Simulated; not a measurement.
# H₂O (triplet): one geometry, many settings at distance H1–H2 along a hydrogen transfer = 0.943 Å

Aim: run H₂O (triplet) at one geometry under a spread of methods and options, and see what each costs and gives.

Method: the settings change from run to run; program: unnamed code, Gaussian basis.

5 further runs of the same task are left out: 4 that didn't finish, 1 set aside as unsound or not needed.

### Step 1. What is computed

The geometry derives from fragments relaxed apart (PBE0/def2-TZVP) and kept rigid, so it is no stationary point. A hydrogen atom is moved between rigid fragments.

3 atoms, charge 0, spin multiplicity 3.

Atoms are counted from 1 here; the program's logs count them from 0.

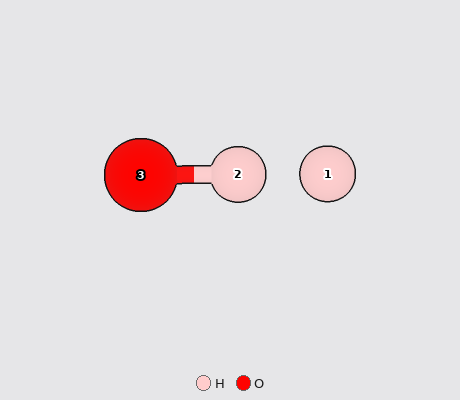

The structure; hydrogen pink, oxygen red; atoms are numbered from 1 in the order of the file.

### Step 2. CCSD on UHF/cc-pVTZ

in.yaml

```yaml
crystal:
  periodic: [false, false, false]
  atoms:
    - {symbol: H, position_ang: [0.000000, 0.000000, -0.969667]}
    - {symbol: H, position_ang: [0.000000, 0.000000, -0.026667]}
    - {symbol: O, position_ang: [0.000000, 0.000000, 0.996333]}
basis:
  gaussian: {orbitals: cc-pVTZ, fitting: {mean_field: def2-universal-jkfit}}
magnetization: {spin_polarized: true, initial_magnetization: 2}
correlation: {method: ccsd, electrons: outside_noble_gas}
output: {forces: true}
```

Command:

```
$ dft run in.yaml --threads 1 --pin off --events-out ev --progress --plain --max-ram 2393MiB
```

Standard output:

```text
Functional definition: HF
  name "HF"
  cite "Fock, Z. Phys. 61, 126 (1930) doi:10.1007/BF01340294"
  parent pbe
  exchange = exact_x
  correlation = 0
113 factors; integrals over basis functions are off by at most 1.1e0 eV
mean field evaluation 1: about -2064.2326 eV, gradient 1.1e1 eV
mean field evaluation 2: about -2064.8749 eV, gradient 3.7e0 eV
mean field evaluation 4: about -2065.0229 eV, gradient 6.4e-1 eV
mean field evaluation 8: about -2065.0334 eV, gradient 1.2e-6 eV
mean field evaluation 16: about -2065.0295 eV, gradient 7.9e-1 eV
mean field evaluation 32: about -2062.5384 eV, gradient 2.3e0 eV
mean field evaluation 64: about -2062.5057 eV, gradient 5.8e0 eV
mean field -2065.03342276 eV, -75.8885785565 hartree, gradient 1.2e-6 eV, S^2 2.028942; 5 other end points of the search recorded, 0 dependent functions left out
determinant -2065.03342276 eV, -75.8885785565 hartree, with singles and doubles -2071.16699916 eV, -76.1139833318 hartree
determinant -2062.59549147 eV, -75.7989862340 hartree, with singles and doubles -2068.22457210 eV, -76.0058511317 hartree
1 core orbitals not correlated: weight in the atoms' cores, before any rotation towards them, 1.000 or more for the frozen orbitals, at most 0.000 for the correlated occupied ones
reference -2065.03342276 eV, -75.8885785565 hartree; 5, 3 occupied and 52, 54 virtual orbitals, 113 factors
second order -5.63198885 eV of doubles, -0.00000000 eV of singles
cycle   1  -6.10533155 eV  change   -7.4e-1 eV  update   1.3e-2
cycle   2  -6.12181881 eV  change   -1.6e-2 eV  update   3.0e-3
cycle   3  -6.12222630 eV  change   -4.1e-4 eV  update   1.1e-3
cycle   4  -6.12279458 eV  change   -5.7e-4 eV  update   3.7e-4
cycle   5  -6.12297644 eV  change   -1.8e-4 eV  update   1.5e-4
cycle   6  -6.12303730 eV  change   -6.1e-5 eV  update   6.3e-5
cycle   7  -6.12305218 eV  change   -1.5e-5 eV  update   2.4e-5
cycle   8  -6.12304263 eV  change    9.6e-6 eV  update   8.3e-6
cycle   9  -6.12303871 eV  change    3.9e-6 eV  update   2.7e-6
cycle  10  -6.12303865 eV  change    5.5e-8 eV  update   1.0e-6
the calculation of the forces begins
Total energy: -2071.15646141 eV, -76.1135960767 hartree
Atom 0 at     0.000000     0.000000    -0.969667 Å, force    -0.000000    -0.000000    -1.804816 eV/Å
Atom 1 at     0.000000     0.000000    -0.026667 Å, force     0.000000     0.000000     0.054619 eV/Å
Atom 2 at     0.000000     0.000000     0.996333 Å, force    -0.000000    -0.000000     1.750197 eV/Å
Dipole moment:     0.000000    -0.000000    -0.276979 e Å
```

Run time: 2.5 s. Hardware: 1 thread of Arm Neoverse V1, shared host.

From the report: ⟨S²⟩ of the determinant 2.029 (pure triplet: 2.00); correlation -6.1230 eV; T1 0.013; largest double amplitude 0.05.

### Step 3. CCSDT(Q)/B on UHF/cc-pVDZ

in.yaml

```yaml
crystal:
  periodic: [false, false, false]
  atoms:
    - {symbol: H, position_ang: [0.000000, 0.000000, -0.969667]}
    - {symbol: H, position_ang: [0.000000, 0.000000, -0.026667]}
    - {symbol: O, position_ang: [0.000000, 0.000000, 0.996333]}
basis:
  gaussian: {orbitals: cc-pVDZ}
magnetization: {spin_polarized: true, initial_magnetization: 2}
correlation: {method: ccsdt_q_b, electrons: valence}
```

Launched as before.

Standard output:

```text
Functional definition: HF
  name "HF"
  cite "Fock, Z. Phys. 61, 126 (1930) doi:10.1007/BF01340294"
  parent pbe
  exchange = exact_x
  correlation = 0
355 factors; integrals over basis functions are off by at most 2.3e-7 eV
mean field evaluation 1: about -2063.6082 eV, gradient 9.7e0 eV
mean field evaluation 2: about -2063.6088 eV, gradient 9.7e0 eV
mean field evaluation 4: about -2064.3007 eV, gradient 1.7e0 eV
mean field evaluation 8: about -2064.3346 eV, gradient 6.7e-3 eV
mean field evaluation 16: about -2064.3316 eV, gradient 2.8e-1 eV
mean field evaluation 32: about -2061.9396 eV, gradient 2.6e-6 eV
mean field evaluation 64: about -2061.9396 eV, gradient 5.2e-2 eV
mean field evaluation 96: about -2064.3319 eV, gradient 3.5e-1 eV
mean field -2064.33460573 eV, -75.8628975042 hartree, gradient 4.1e-6 eV, S^2 2.026813; 5 other end points of the search recorded, 0 dependent functions left out
determinant -2064.33460573 eV, -75.8628975042 hartree, with singles and doubles -2069.06470497 eV, -76.0367254454 hartree
determinant -2061.93964692 eV, -75.7748843913 hartree, with singles and doubles -2066.25968198 eV, -75.9336427515 hartree
1 core orbitals not correlated: weight in the atoms' cores, before any rotation towards them, 1.000 or more for the frozen orbitals, at most 0.000 for the correlated occupied ones
reference -2064.33460573 eV, -75.8628975042 hartree; 5, 3 occupied and 18, 20 virtual orbitals, 355 factors
second order -4.22705412 eV of doubles, -0.00000000 eV of singles
cycle   1  -4.56864487 eV  change   -3.4e-1 eV  update   4.3e-2
cycle   2  -4.75922303 eV  change   -1.9e-1 eV  update   1.8e-2
cycle   3  -4.80415752 eV  change   -4.5e-2 eV  update   9.3e-3
cycle   4  -4.79903980 eV  change    5.1e-3 eV  update   3.3e-3
cycle   5  -4.79940848 eV  change   -3.7e-4 eV  update   1.2e-3
cycle   6  -4.80019387 eV  change   -7.9e-4 eV  update   5.6e-4
cycle   7  -4.80039572 eV  change   -2.0e-4 eV  update   2.3e-4
cycle   8  -4.80042776 eV  change   -3.2e-5 eV  update   9.2e-5
cycle   9  -4.80042624 eV  change    1.5e-6 eV  update   3.3e-5
cycle  10  -4.80041065 eV  change    1.6e-5 eV  update   1.2e-5
cycle  11  -4.80041571 eV  change   -5.1e-6 eV  update   4.6e-6
cycle  12  -4.80041673 eV  change   -1.0e-6 eV  update   1.7e-6
cycle  13  -4.80041754 eV  change   -8.2e-7 eV  update   8.0e-7
cycle  14  -4.80041781 eV  change   -2.7e-7 eV  update   3.5e-7
perturbative correction -0.00712690 eV, -0.0002619086 hartree
Total energy: -2069.14215043 eV, -76.0395715135 hartree
```

Wall time 4.1 s (1 thread of Arm Neoverse V1, shared host).

From the report: ⟨S²⟩ of the determinant 2.027 (pure triplet: 2.00); correlation -4.8075 eV; T1 0.012; largest double amplitude 0.06.

### Step 4. MRCISD+Q(2,6)/6-31++G**

in.yaml

```yaml
crystal:
  periodic: [false, false, false]
  atoms:
    - {symbol: H, position_ang: [0.000000, 0.000000, -0.969667]}
    - {symbol: H, position_ang: [0.000000, 0.000000, -0.026667]}
    - {symbol: O, position_ang: [0.000000, 0.000000, 0.996333]}
basis:
  gaussian: {orbitals: "6-31++G**"}
magnetization: {spin_polarized: false, initial_magnetization: 2}
correlation: {method: fic_mrcisd_q, electrons: all, active_space: {window: {electrons: 2, orbitals: 6}, states: [{multiplicity: 3, weights: [1, 1, 1, 0.5]}], root: 3}}
```

The command is unchanged.

Standard output:

```text
Functional definition: HF
  name "HF"
  cite "Fock, Z. Phys. 61, 126 (1930) doi:10.1007/BF01340294"
  parent pbe
  exchange = exact_x
  correlation = 0
437 factors; integrals over basis functions are off by at most 2.5e-7 eV
mean field evaluation 1: about -2063.3267 eV, gradient 1.1e1 eV
mean field evaluation 2: about -2063.3276 eV, gradient 1.1e1 eV
mean field evaluation 4: about -2063.9146 eV, gradient 2.5e0 eV
mean field evaluation 8: about -2063.9569 eV, gradient 8.7e-2 eV
mean field evaluation 16: about -2061.6689 eV, gradient 6.6e-2 eV
mean field evaluation 32: about -2062.3612 eV, gradient 3.0e0 eV
mean field -2063.95697263 eV, -75.8490197438 hartree, gradient 8.1e-6 eV, S^2 2.000000; 5 other end points of the search recorded, 0 dependent functions left out
reference -2063.95697263 eV, -75.8490197438 hartree; 6, 4 occupied and 25, 27 virtual orbitals, 437 factors
state -2063.62442756 eV, -75.8367989379 hartree
state -2054.23516812 eV, -75.4917500177 hartree
state -2053.63355085 eV, -75.4696409908 hartree
state -2051.21448705 eV, -75.3807420358 hartree
contracted CI cycle   1: correlation 0.00000000 eV, 0.0000000000 hartree, residual 2.41e1 eV
contracted CI cycle   2: correlation -4.97143529 eV, -0.1826968771 hartree, residual 3.73e0 eV
contracted CI cycle   3: correlation -5.14360500 eV, -0.1890239971 hartree, residual 1.01e0 eV
contracted CI cycle   4: correlation -5.15920753 eV, -0.1895973797 hartree, residual 3.43e-1 eV
contracted CI cycle   5: correlation -5.16109940 eV, -0.1896669048 hartree, residual 1.28e-1 eV
contracted CI cycle   6: correlation -5.16136896 eV, -0.1896768106 hartree, residual 4.83e-2 eV
contracted CI cycle   7: correlation -5.16140692 eV, -0.1896782057 hartree, residual 1.87e-2 eV
contracted CI cycle   8: correlation -5.16141207 eV, -0.1896783949 hartree, residual 6.05e-3 eV
contracted CI cycle   9: correlation -5.16141250 eV, -0.1896784109 hartree, residual 1.65e-3 eV
contracted CI cycle  10: correlation -5.16141254 eV, -0.1896784122 hartree, residual 4.58e-4 eV
state -2063.62442756 eV, -75.8367989379 hartree; corrected -2069.14979374 eV, -76.0398524000 hartree
contracted CI cycle   1: correlation 0.00000000 eV, 0.0000000000 hartree, residual 2.33e1 eV
contracted CI cycle   2: correlation -4.73851084 eV, -0.1741370616 hartree, residual 4.03e0 eV
contracted CI cycle   3: correlation -5.01133678 eV, -0.1841632299 hartree, residual 1.73e0 eV
contracted CI cycle   4: correlation -5.06860173 eV, -0.1862676778 hartree, residual 7.74e-1 eV
contracted CI cycle   5: correlation -5.07938951 eV, -0.1866641216 hartree, residual 3.25e-1 eV
contracted CI cycle   6: correlation -5.08190943 eV, -0.1867567270 hartree, residual 2.18e-1 eV
contracted CI cycle   7: correlation -5.08420954 eV, -0.1868412544 hartree, residual 2.72e-1 eV
contracted CI cycle   8: correlation -5.08627112 eV, -0.1869170162 hartree, residual 1.89e-1 eV
contracted CI cycle   9: correlation -5.08691019 eV, -0.1869405013 hartree, residual 7.77e-2 eV
contracted CI cycle  10: correlation -5.08698712 eV, -0.1869433287 hartree, residual 2.42e-2 eV
contracted CI cycle  11: correlation -5.08699431 eV, -0.1869435929 hartree, residual 7.51e-3 eV
contracted CI cycle  12: correlation -5.08699527 eV, -0.1869436280 hartree, residual 3.39e-3 eV
contracted CI cycle  13: correlation -5.08699547 eV, -0.1869436353 hartree, residual 1.39e-3 eV
state -2054.23516812 eV, -75.4917500177 hartree; corrected -2059.79933375 eV, -75.6962293332 hartree
contracted CI cycle   1: correlation 0.00000000 eV, 0.0000000000 hartree, residual 2.33e1 eV
contracted CI cycle   2: correlation -4.87650606 eV, -0.1792082921 hartree, residual 4.07e0 eV
contracted CI cycle   3: correlation -5.18517137 eV, -0.1905515331 hartree, residual 1.90e0 eV
contracted CI cycle   4: correlation -5.26294002 eV, -0.1934094786 hartree, residual 9.36e-1 eV
contracted CI cycle   5: correlation -5.28339259 eV, -0.1941610965 hartree, residual 5.64e-1 eV
contracted CI cycle   6: correlation -5.30034365 eV, -0.1947840363 hartree, residual 7.94e-1 eV
contracted CI cycle   7: correlation -5.32449950 eV, -0.1956717474 hartree, residual 6.61e-1 eV
contracted CI cycle   8: correlation -5.33145623 eV, -0.1959274026 hartree, residual 2.45e-1 eV
contracted CI cycle   9: correlation -5.33228966 eV, -0.1959580307 hartree, residual 8.25e-2 eV
contracted CI cycle  10: correlation -5.33238692 eV, -0.1959616048 hartree, residual 3.05e-2 eV
contracted CI cycle  11: correlation -5.33240065 eV, -0.1959621094 hartree, residual 1.12e-2 eV
contracted CI cycle  12: correlation -5.33240288 eV, -0.1959621913 hartree, residual 5.01e-3 eV
contracted CI cycle  13: correlation -5.33240331 eV, -0.1959622070 hartree, residual 2.25e-3 eV
contracted CI cycle  14: correlation -5.33240339 eV, -0.1959622100 hartree, residual 1.08e-3 eV
contracted CI cycle  15: correlation -5.33240342 eV, -0.1959622112 hartree, residual 9.33e-4 eV
contracted CI cycle  16: correlation -5.33240344 eV, -0.1959622122 hartree, residual 7.97e-4 eV
contracted CI cycle  17: correlation -5.33240346 eV, -0.1959622128 hartree, residual 5.88e-4 eV
contracted CI cycle  18: correlation -5.33240347 eV, -0.1959622131 hartree, residual 3.45e-4 eV
contracted CI cycle  19: correlation -5.33240347 eV, -0.1959622132 hartree, residual 2.22e-4 eV
contracted CI cycle  20: correlation -5.33240347 eV, -0.1959622132 hartree, residual 8.68e-5 eV
contracted CI cycle  21: correlation -5.33240347 eV, -0.1959622132 hartree, residual 3.22e-5 eV
state -2053.63355085 eV, -75.4696409908 hartree; corrected -2060.06609980 eV, -75.7060328045 hartree
contracted CI cycle   1: correlation 0.00000000 eV, 0.0000000000 hartree, residual 2.32e1 eV
contracted CI cycle   2: correlation -4.88813750 eV, -0.1796357399 hartree, residual 4.08e0 eV
contracted CI cycle   3: correlation -5.19852974 eV, -0.1910424444 hartree, residual 1.91e0 eV
contracted CI cycle   4: correlation -5.28192426 eV, -0.1941071365 hartree, residual 9.95e-1 eV
contracted CI cycle   5: correlation -5.37612929 eV, -0.1975691074 hartree, residual 3.01e0 eV
contracted CI cycle   6: correlation -5.23210493 eV, -0.1922763096 hartree, residual 1.14e0 eV
contracted CI cycle   7: correlation -5.24635700 eV, -0.1928000636 hartree, residual 2.97e-1 eV
contracted CI cycle   8: correlation -5.24774194 eV, -0.1928509594 hartree, residual 1.14e-1 eV
contracted CI cycle   9: correlation -5.24804836 eV, -0.1928622198 hartree, residual 6.85e-2 eV
contracted CI cycle  10: correlation -5.24816494 eV, -0.1928665042 hartree, residual 4.35e-2 eV
contracted CI cycle  11: correlation -5.24820790 eV, -0.1928680830 hartree, residual 2.83e-2 eV
contracted CI cycle  12: correlation -5.24859533 eV, -0.1928823209 hartree, residual 4.14e-1 eV
contracted CI cycle  13: correlation -5.24816521 eV, -0.1928665142 hartree, residual 2.54e-2 eV
contracted CI cycle  14: correlation -5.24817385 eV, -0.1928668315 hartree, residual 8.77e-3 eV
contracted CI cycle  15: correlation -5.24817499 eV, -0.1928668734 hartree, residual 3.17e-3 eV
contracted CI cycle  16: correlation -5.24817518 eV, -0.1928668806 hartree, residual 1.64e-3 eV
contracted CI cycle  17: correlation -5.24817524 eV, -0.1928668827 hartree, residual 9.91e-4 eV
contracted CI cycle  18: correlation -5.24817528 eV, -0.1928668843 hartree, residual 1.37e-3 eV
contracted CI cycle  19: correlation -5.24817505 eV, -0.1928668757 hartree, residual 5.36e-3 eV
contracted CI cycle  20: correlation -5.24817522 eV, -0.1928668821 hartree, residual 9.63e-4 eV
contracted CI cycle  21: correlation -5.24817524 eV, -0.1928668828 hartree, residual 5.07e-4 eV
contracted CI cycle  22: correlation -5.24817525 eV, -0.1928668830 hartree, residual 2.99e-4 eV
state -2051.21448705 eV, -75.3807420358 hartree; corrected -2057.03759580 eV, -75.5947373356 hartree
Total energy: -2057.03759580 eV, -75.5947373356 hartree
```

It took 3.5 s on 1 thread of Arm Neoverse V1, shared host.

From the report: 18 determinants; active occupations (of the averaged states) 1.00, 0.29, 0.29, 0.29, 0.14, 0.00.

### Step 5. CCSD(T)/def2-TZVP

in.yaml

```yaml
crystal:
  periodic: [false, false, false]
  atoms:
    - {symbol: H, position_ang: [0.000000, 0.000000, -0.969667]}
    - {symbol: H, position_ang: [0.000000, 0.000000, -0.026667]}
    - {symbol: O, position_ang: [0.000000, 0.000000, 0.996333]}
basis:
  gaussian: {orbitals: def2-TZVP}
magnetization: {spin_polarized: true, initial_magnetization: 2}
hamiltonian: {xc: {name: PBE}}
correlation: {method: ccsd_t, electrons: all, diis_vectors: 2}
```

The command is unchanged.

Standard output:

```text
Functional definition: PBE
  name "PBE"
  cite "Perdew, Burke & Ernzerhof, Phys. Rev. Lett. 77, 3865 (1996) doi:10.1103/PhysRevLett.77.3865"
  parent pbe
  parameter kappa = 0.804
  parameter beta = 0.06672455060314922
  exchange = pbe_x(kappa = kappa, mu = beta*pi^2/3)
  correlation = pbe_c(beta = beta)
302 factors; integrals over basis functions are off by at most 1.5e-3 eV
mean field evaluation 1: about -2071.4427 eV, gradient 1.9e1 eV
mean field evaluation 2: about -2071.4397 eV, gradient 1.9e1 eV
mean field evaluation 4: about -2072.6567 eV, gradient 3.7e0 eV
mean field evaluation 8: about -2072.7233 eV, gradient 2.3e-2 eV
mean field evaluation 16: about -2072.4779 eV, gradient 9.3e0 eV
mean field -2072.72325419 eV, -76.1711746491 hartree, gradient 2.8e-6 eV, S^2 2.004919; 4 other end points of the search recorded, 0 dependent functions left out
reference -2064.72741757 eV, -75.8773330732 hartree; 6, 4 occupied and 37, 39 virtual orbitals, 302 factors
second order -6.31461135 eV of doubles, -0.28020762 eV of singles
cycle   1  -6.69500440 eV  change   -1.0e-1 eV  update   3.9e-2
cycle   2  -6.81432064 eV  change   -1.2e-1 eV  update   1.3e-2
cycle   3  -6.84394078 eV  change   -3.0e-2 eV  update   5.3e-3
cycle   4  -6.84469179 eV  change   -7.5e-4 eV  update   1.9e-3
cycle   5  -6.84444256 eV  change    2.5e-4 eV  update   7.6e-4
cycle   6  -6.84414981 eV  change    2.9e-4 eV  update   3.2e-4
cycle   7  -6.84396593 eV  change    1.8e-4 eV  update   1.2e-4
cycle   8  -6.84390478 eV  change    6.1e-5 eV  update   6.0e-5
cycle   9  -6.84386471 eV  change    4.0e-5 eV  update   2.6e-5
cycle  10  -6.84385747 eV  change    7.2e-6 eV  update   1.4e-5
cycle  11  -6.84384928 eV  change    8.2e-6 eV  update   6.7e-6
perturbative correction -0.16749950 eV, -0.0061554929 hartree
Total energy: -2071.73876635 eV, -76.1349953882 hartree
```

Wall time 1.4 s (1 thread of Arm Neoverse V1, shared host).

From the report: ⟨S²⟩ of the determinant 2.005 (pure triplet: 2.00); correlation -7.0113 eV; T1 0.014; largest double amplitude 0.06. The orbitals are Kohn-Sham ones, so correlation energy and T1 don't compare with those on Hartree-Fock orbitals.

### Step 6. CCSD on UHF/6-31++G**

in.yaml

```yaml
crystal:
  periodic: [false, false, false]
  atoms:
    - {symbol: H, position_ang: [0.000000, 0.000000, -0.969667]}
    - {symbol: H, position_ang: [0.000000, 0.000000, -0.026667]}
    - {symbol: O, position_ang: [0.000000, 0.000000, 0.996333]}
basis:
  gaussian: {orbitals: "6-31++G**", point_charges: [{charge: -0.50, position_ang: [4.935, 0.814, 0.365]}]}
magnetization: {spin_polarized: true, initial_magnetization: 2}
correlation: {method: ccsd, electrons: outside_noble_gas}
```

The command is unchanged.

Standard output:

```text
Functional definition: HF
  name "HF"
  cite "Fock, Z. Phys. 61, 126 (1930) doi:10.1007/BF01340294"
  parent pbe
  exchange = exact_x
  correlation = 0
279 factors; integrals over basis functions are off by at most 1.5e-3 eV
mean field evaluation 1: about -2063.4998 eV, gradient 9.9e0 eV
mean field evaluation 2: about -2063.5019 eV, gradient 9.9e0 eV
mean field evaluation 4: about -2064.2542 eV, gradient 1.9e0 eV
mean field evaluation 8: about -2064.2953 eV, gradient 2.9e-2 eV
mean field evaluation 16: about -2064.2957 eV, gradient 1.0e-6 eV
mean field evaluation 32: about -2064.2957 eV, gradient 3.4e-5 eV
mean field evaluation 64: about -2064.2725 eV, gradient 7.1e-1 eV
mean field evaluation 96: about -2064.2955 eV, gradient 1.0e-2 eV
mean field evaluation 128: about -2061.8741 eV, gradient 1.9e-2 eV
mean field evaluation 160: about -2064.2750 eV, gradient 1.8e-1 eV
mean field evaluation 192: about -2061.8741 eV, gradient 8.8e-3 eV
mean field evaluation 224: about -2061.8741 eV, gradient 8.0e-4 eV
mean field -2064.29573688 eV, -75.8614691006 hartree, gradient 1.2e-6 eV, S^2 2.029062; 9 other end points of the search recorded, 0 dependent functions left out
determinant -2064.29573688 eV, -75.8614691006 hartree, with singles and doubles -2068.94885960 eV, -76.0324682063 hartree
determinant -2064.27245787 eV, -75.8606136127 hartree, with singles and doubles -2068.92503193 eV, -76.0315925556 hartree
determinant -2061.87406247 eV, -75.7724742074 hartree, with singles and doubles -2065.95269751 eV, -75.9223612806 hartree
determinant -2064.29573688 eV, -75.8614691006 hartree, with singles and doubles -2068.97159350 eV, -76.0333036618 hartree
determinant -2064.27245787 eV, -75.8606136127 hartree, with singles and doubles -2068.94767396 eV, -76.0324246347 hartree
1 core orbitals not correlated: weight in the atoms' cores, before any rotation towards them, 1.000 or more for the frozen orbitals, at most 0.000 for the correlated occupied ones
reference -2064.29573688 eV, -75.8614691006 hartree; 5, 3 occupied and 25, 27 virtual orbitals, 279 factors
second order -4.18423650 eV of doubles, -0.00000000 eV of singles
cycle   1  -4.67585709 eV  change   -4.7e-7 eV  update   2.4e-6
Total energy: -2068.97159397 eV, -76.0333036792 hartree
```

It took 0.99 s on 1 thread of Arm Neoverse V1, shared host.

From the report: ⟨S²⟩ of the determinant 2.029 (pure triplet: 2.00); correlation -4.6759 eV; T1 0.016; largest double amplitude 0.04.

[end of part 1 of 2]
